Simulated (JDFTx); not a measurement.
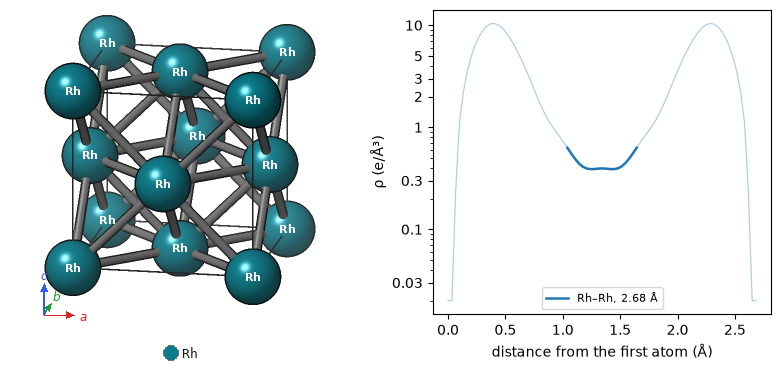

Rh. Valence electron density along straight lines between neighbouring atoms. Thin, pale parts lie inside the atomic spheres. The structure is drawn too.

Space group Fm-3m; computed pressure about 8 GPa in this cell.

The calculation used Kohn-Sham DFT of a periodic cell, PBE, spin-orbit coupling, PseudoDojo-FR-PBE-0.4-standard in JDFTx 1.7.0 (patched build).

Core electrons are replaced by pseudopotentials, and the valence fields are smoothed inside the atomic spheres.

What can be read from the curves?

Answer. Rh–Rh (2.68 Å): ρ is about 0.4 e/Å³ halfway.

Cost: the PBE single point with spin-orbit coupling behind this took 2 min (wall time) on one thread of Arm Neoverse V1. Command: `jdftx -c 1 -i Rh.in -o Rh.out`. The host was shared with other jobs, which can slow a run.
